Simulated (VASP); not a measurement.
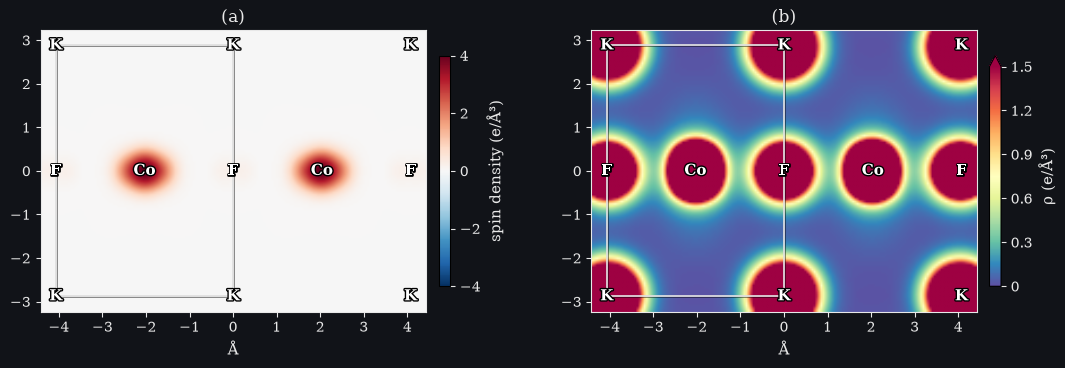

The picture shows: KCoF3. (a) magnetisation density (up minus down); (b) valence electron density on the (011) plane of the conventional cell.

Space group Pm-3m; computed pressure about 3 GPa in this cell; spin-polarised.

Level of theory: VASP, VASP Kohn-Sham DFT of a periodic cell, PBE, DFT+U, VASP PAW PBE potentials, recommended.

Core electrons are frozen (PAW), and the valence fields are smoothed inside the atomic spheres.

What do the fields say about this system?

The section cuts through K, Co and F sites. Co–F (2.04 Å): ρ at the midpoint is about 0.4 e/Å³. K–F (2.88 Å): the density is about 0.07 e/Å³ at the midpoint. Between the atoms the lowest density in this plane is 0.01 e/Å³. The spin density sits on Co: +2.8 μB in one cell of 5 atoms, with smaller moments on F (up to +0.06 μB): parallel moments, as they must be, since the calculation's own cell holds one magnetic site. The cell of the calculation (5 atoms) carries 3.0 μB of net spin moment.

Timing: the PBE+U single point behind this (5 atoms in its input) took 77 s (wall time) on one MPI rank of Intel Xeon Platinum 8259CL (Skylake/Cascade Lake). Command: `mpirun -np 1 vasp_std > vasp.out`. The host was shared, so the time is rough.
